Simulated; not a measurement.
C3H3O (charge +1): geometry relaxation (part 1 of 2)

- system: C3H3O, charge +1
- method: RKS PBE0-D4/def2-TZVP

Figures and captions count atoms from 1; the log counts them from 0 in places.

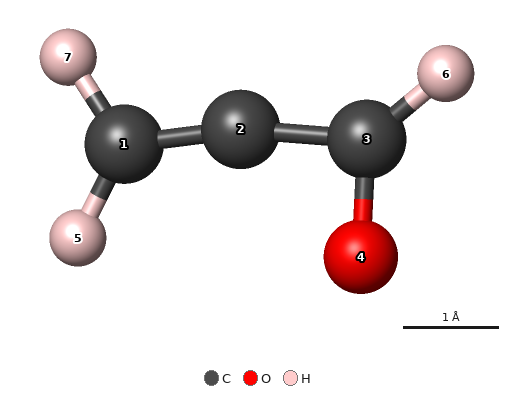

**Figure 1.** The starting structure (ball-and-stick view, seen at a tilt; atoms are numbered from 1 in the order of the input). Bond lengths as drawn: C–C 1.30 to 1.41 Å, C–H 1.11 Å and C–O 1.24 Å.

Results in brief

| quantity | value |
| --- | --- |
| outcome | converged |
| total energy | −5190.9486 eV |
| mean-field energy | −5190.8814 eV |
| dispersion energy | −0.0672 eV |
| SCF solution under orbital rotations | stable |
| largest force (length of the vector) at the end | under 0.001 eV/Å |
| hardware | 2 threads of Arm Neoverse V1, 95 GiB of memory available, shared host |
| wall time | 48 s (CPU time 91 s) |
| peak memory | 0.23 GiB |

Input
```yaml
crystal:
  periodic: [false, false, false]
  atoms:
    - {symbol: C, position_ang: [-1.703392, 0.048663, -0.081850]}
    - {symbol: C, position_ang: [-0.494577, 0.158150, 0.391111]}
    - {symbol: C, position_ang: [0.887482, 0.192786, 0.654217]}
    - {symbol: O, position_ang: [1.157738, -0.183509, -0.493898]}
    - {symbol: H, position_ang: [-1.935778, -0.273033, -1.118067]}
    - {symbol: H, position_ang: [1.549039, 0.443419, 1.512948]}
    - {symbol: H, position_ang: [-2.552407, 0.295730, 0.595776]}
basis:
  gaussian: {orbitals: def2-TZVP}
total_charge: 1
hamiltonian: {xc: pbe0, dispersion: d4}
relax: {f_tol: 0.005, max_steps: 200}
```

Run as:
```bash
dft run in.yaml --threads 2 --pin off --events-out ev --progress --plain --max-ram 4352MiB
```

What the program printed
```
Functional definition: PBE0
  name "PBE0"
  cite "Adamo & Barone, J. Chem. Phys. 110, 6158 (1999) doi:10.1063/1.478522"
  cite "Perdew, Burke & Ernzerhof, Phys. Rev. Lett. 77, 3865 (1996) doi:10.1103/PhysRevLett.77.3865"
  parent pbe
  parameter a = 0.25
  parameter kappa = 0.804
  parameter beta = 0.06672455060314922
  exchange = (1 - a)*pbe_x(kappa = kappa, mu = beta*pi^2/3) + a*exact_x
  correlation = pbe_c(beta = beta)
823 factors; their error is unknown
mean field evaluation 1: about -5181.4259 eV, gradient 7.0e1 eV
mean field evaluation 2: about -5144.0688 eV, gradient 1.4e2 eV
mean field evaluation 4: about -5190.7275 eV, gradient 6.1e0 eV
mean field evaluation 8: about -5190.8171 eV, gradient 1.8e-1 eV
mean field evaluation 16: about -5190.8171 eV, gradient 8.9e-4 eV
mean field -5190.81705289 eV, -190.7590082315 hartree, gradient 4.6e-5 eV, S^2 0.000000; 0 other end points of the search recorded, 0 dependent functions left out
the calculation of the forces begins
reference -5190.81707681 eV, -190.7590091107 hartree; 14, 14 occupied and 128, 128 virtual orbitals, 823 factors
relax step   1: F+E_penalty+E_count = -5190.88444634 eV  Δ(F+E_penalty+E_count) = +0.000e0 eV  max|allowed force component| = 1.511e0 eV/Å  Δτ_max = 0.0000 Å  (29 SCF iters, accepted)
these checks for a lower state are left out or cut short: starts, cluster_reference, orbital_swaps, neighbouring_geometries, increment
823 factors; their error is unknown
mean field -5190.86843518 eV, -190.7608964958 hartree, gradient 2.3e-5 eV, S^2 0.000000; 0 other end points of the search recorded, 0 dependent functions left out
[... from here on the field's lines of each further geometry are left out, up to the last ...]
relax step   2: F+E_penalty+E_count = -5190.93601699 eV  Δ(F+E_penalty+E_count) = -5.157e-2 eV  max|allowed force component| = 4.011e-1 eV/Å  Δτ_max = 0.0260 Å  (34 SCF iters, accepted)
relax step   3: F+E_penalty+E_count = -5190.85873833 eV  Δ(F+E_penalty+E_count) = +7.728e-2 eV  max|allowed force component| = 1.054e0 eV/Å  Δτ_max = 0.1054 Å  (33 SCF iters, rejected (line search))
relax step   4: F+E_penalty+E_count = -5190.93858983 eV  Δ(F+E_penalty+E_count) = -2.573e-3 eV  max|allowed force component| = 1.381e-1 eV/Å  Δτ_max = 0.0200 Å  (35 SCF iters, accepted)
relax step   5: F+E_penalty+E_count = -5190.94002061 eV  Δ(F+E_penalty+E_count) = -1.431e-3 eV  max|allowed force component| = 1.551e-1 eV/Å  Δτ_max = 0.0108 Å  (35 SCF iters, accepted)
relax step   6: F+E_penalty+E_count = -5190.94061849 eV  Δ(F+E_penalty+E_count) = -5.979e-4 eV  max|allowed force component| = 2.936e-1 eV/Å  Δτ_max = 0.0134 Å  (34 SCF iters, accepted)
relax step   7: F+E_penalty+E_count = -5190.94217120 eV  Δ(F+E_penalty+E_count) = -1.553e-3 eV  max|allowed force component| = 1.903e-1 eV/Å  Δτ_max = 0.0137 Å  (34 SCF iters, accepted)
relax step   8: F+E_penalty+E_count = -5190.94309922 eV  Δ(F+E_penalty+E_count) = -9.280e-4 eV  max|allowed force component| = 1.141e-1 eV/Å  Δτ_max = 0.0175 Å  (34 SCF iters, accepted)
relax step   9: F+E_penalty+E_count = -5190.94378095 eV  Δ(F+E_penalty+E_count) = -6.817e-4 eV  max|allowed force component| = 1.025e-1 eV/Å  Δτ_max = 0.0082 Å  (35 SCF iters, accepted)
relax step  10: F+E_penalty+E_count = -5190.94545970 eV  Δ(F+E_penalty+E_count) = -1.679e-3 eV  max|allowed force component| = 1.496e-1 eV/Å  Δτ_max = 0.0236 Å  (33 SCF iters, accepted)
relax step  11: F+E_penalty+E_count = -5190.93639506 eV  Δ(F+E_penalty+E_count) = +9.065e-3 eV  max|allowed force component| = 4.624e-1 eV/Å  Δτ_max = 0.0557 Å  (33 SCF iters, rejected (line search))
relax step  12: F+E_penalty+E_count = -5190.94665079 eV  Δ(F+E_penalty+E_count) = -1.191e-3 eV  max|allowed force component| = 2.355e-1 eV/Å  Δτ_max = 0.0265 Å  (33 SCF iters, accepted)
relax step  13: F+E_penalty+E_count = -5190.94704960 eV  Δ(F+E_penalty+E_count) = -3.988e-4 eV  max|allowed force component| = 1.151e-1 eV/Å  Δτ_max = 0.0338 Å  (34 SCF iters, accepted)
relax step  14: F+E_penalty+E_count = -5190.94707982 eV  Δ(F+E_penalty+E_count) = -3.022e-5 eV  max|allowed force component| = 3.924e-1 eV/Å  Δτ_max = 0.0186 Å  (34 SCF iters, accepted)
relax step  15: F+E_penalty+E_count = -5190.94842621 eV  Δ(F+E_penalty+E_count) = -1.346e-3 eV  max|allowed force component| = 1.073e-1 eV/Å  Δτ_max = 0.0102 Å  (34 SCF iters, accepted)
relax step  16: F+E_penalty+E_count = -5190.94853389 eV  Δ(F+E_penalty+E_count) = -1.077e-4 eV  max|allowed force component| = 3.550e-2 eV/Å  Δτ_max = 0.0070 Å  (35 SCF iters, accepted)
relax step  17: F+E_penalty+E_count = -5190.94859822 eV  Δ(F+E_penalty+E_count) = -6.433e-5 eV  max|allowed force component| = 2.494e-2 eV/Å  Δτ_max = 0.0051 Å  (34 SCF iters, accepted)
relax step  18: F+E_penalty+E_count = -5190.94861533 eV  Δ(F+E_penalty+E_count) = -1.710e-5 eV  max|allowed force component| = 1.176e-2 eV/Å  Δτ_max = 0.0016 Å  (35 SCF iters, accepted)
relax step  19: F+E_penalty+E_count = -5190.94861323 eV  Δ(F+E_penalty+E_count) = +2.092e-6 eV  max|allowed force component| = 2.713e-2 eV/Å  Δτ_max = 0.0010 Å  (35 SCF iters, rejected (line search))
relax step  20: F+E_penalty+E_count = -5190.94862002 eV  Δ(F+E_penalty+E_count) = -4.691e-6 eV  max|allowed force component| = 5.576e-3 eV/Å  Δτ_max = 0.0005 Å  (35 SCF iters, accepted)
the calculation of the forces begins
reference -5190.88144437 eV, -190.7613745747 hartree; 14, 14 occupied and 128, 128 virtual orbitals, 823 factors
relax step  21: F+E_penalty+E_count = -5190.94862034 eV  Δ(F+E_penalty+E_count) = -3.185e-7 eV  max|allowed force component| = 1.153e-4 eV/Å  Δτ_max = 0.0001 Å  (35 SCF iters, accepted)
823 factors; their error is unknown
mean field evaluation 160: about -5190.8823 eV, gradient 5.3e-1 eV
```

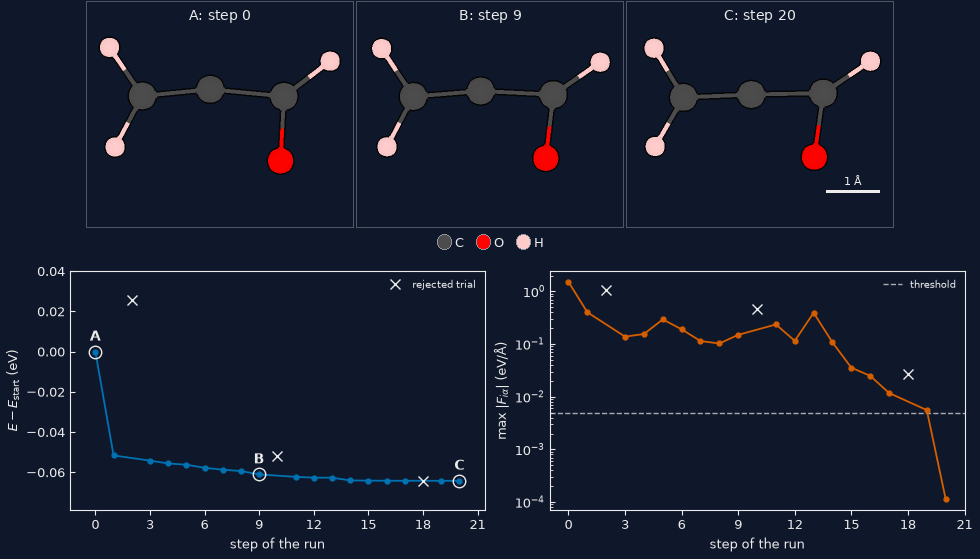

**Figure 2.** Frames of the relaxation (ball-and-stick view, seen on its broad side) above the curves, on which the letters mark them (the first geometry is step 0 here and step 1 in the log).

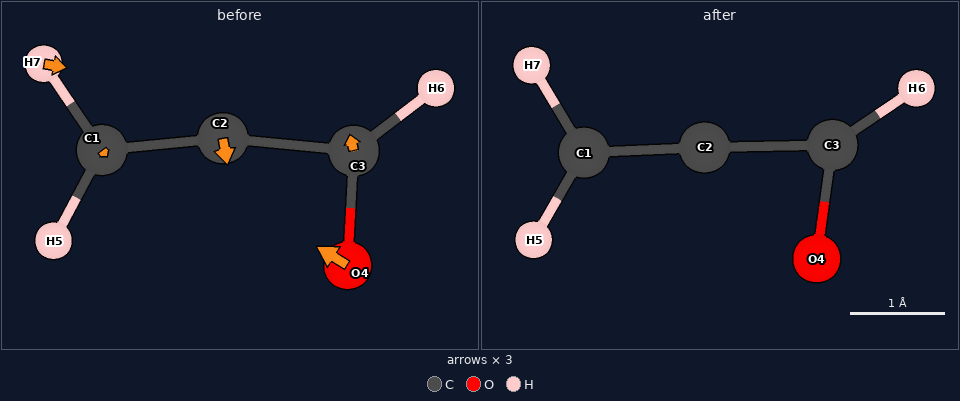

**Figure 3.** Before (left) and after (right) the relaxation, at one scale (ball-and-stick view, seen on its broad side). The orange arrows give the displacements, magnified 3 times. Over 20 geometry steps the energy falls by 0.064 eV. Largest force component: 1.5 eV/Å at the start, 0.00012 eV/Å at the end. The line search rejected the trial steps at points 2, 10, 18 (counted from 0) and went back. The largest move after the best rigid fit is that of O4, 0.14 Å. Largest moves by element: O 0.14 Å, C 0.10 Å, H 0.09 Å. Among the contacts that change: C2–C3 1.407 → 1.369 Å, C1–H5 1.110 → 1.087 Å, C1–C2 1.303 → 1.294 Å. Among the angles that change: C2–C3–O4 91.9° → 80.5°, C2–C3–H6 137.2° → 147.1°, C1–C2–C3 168.9° → 178.7°. (Atoms are counted from 1 in the order of the input.)

```
mean field -5190.88142097 eV, -190.7613737147 hartree, gradient 2.2e-5 eV, S^2 0.000000; 1 other end points of the search recorded, 0 dependent functions left out
the calculation of the forces begins
reference -5190.88144437 eV, -190.7613745747 hartree; 14, 14 occupied and 128, 128 virtual orbitals, 823 factors
Total energy: -5190.94864374 eV, -190.7638441060 hartree
Atom 0 at    -1.675297     0.042023    -0.101086 Å, force     0.000100     0.000014     0.000103 eV/Å
Atom 1 at    -0.450191     0.128487     0.305156 Å, force    -0.000026     0.000021     0.000013 eV/Å
Atom 2 at     0.856529     0.210602     0.706642 Å, force    -0.000066     0.000071    -0.000115 eV/Å
Atom 3 at     1.025429    -0.167033    -0.460643 Å, force    -0.000013    -0.000042     0.000008 eV/Å
Atom 4 at    -1.937710    -0.269705    -1.108832 Å, force    -0.000058    -0.000008    -0.000059 eV/Å
Atom 5 at     1.554606     0.442972     1.512990 Å, force     0.000037    -0.000027     0.000088 eV/Å
Atom 6 at    -2.465261     0.294860     0.606010 Å, force     0.000026    -0.000029    -0.000038 eV/Å
Dipole moment:    -0.212587     0.144883     0.431573 e Å
```

Trajectory as extended XYZ (Å, eV, eV/Å), 21 frames, from step=1 to step=21
```
7
Properties=species:S:1:pos:R:3:forces:R:3 step=1 energy=-5190.88445
C    -1.7034    0.0487   -0.0819    0.5562   0.0839   0.2912
C    -0.4946    0.1582    0.3911   -0.7266  -0.1591  -0.5612
C     0.8875    0.1928    0.6542    0.4195  -0.3282  -0.9823
O     1.1577   -0.1835   -0.4939   -0.5668   0.5033   1.5113
H    -1.9358   -0.2730   -1.1181    0.2064   0.1715   0.5712
H     1.5490    0.4434    1.5129   -0.4123  -0.1402  -0.4853
H    -2.5524    0.2957    0.5958    0.5235  -0.1312  -0.3448
7
Properties=species:S:1:pos:R:3:forces:R:3 step=2 energy=-5190.93602
C    -1.6924    0.0572   -0.0814    0.0514  -0.0794   0.0707
C    -0.4994    0.1594    0.3875   -0.1143  -0.0327  -0.1704
C     0.8765    0.1907    0.6498    0.1967  -0.0542  -0.2214
O     1.1398   -0.1785   -0.4851   -0.2214   0.1268   0.4011
H    -1.9160   -0.2746   -1.1015    0.0560   0.0863   0.1492
H     1.5287    0.4368    1.4981   -0.1169  -0.0400  -0.1193
H    -2.5291    0.2911    0.5928    0.1485  -0.0069  -0.1098
7
Properties=species:S:1:pos:R:3:forces:R:3 step=3 energy=-5190.85874 accepted=F
C    -1.6902   -0.0426   -0.0478   -0.3111   1.0538  -0.6235
C    -0.5025    0.1274    0.3965    0.1246  -0.1448   0.0965
C     0.8725    0.2096    0.6420   -0.0479  -0.2922   0.3416
O     1.1263   -0.1938   -0.4737    0.0312   0.0317  -0.3307
H    -1.9024   -0.2039   -1.1167    0.0391  -0.4064   0.3980
H     1.5204    0.4601    1.4811    0.0767   0.1522   0.0652
H    -2.5160    0.3254    0.5790    0.0875  -0.3943   0.0529
```
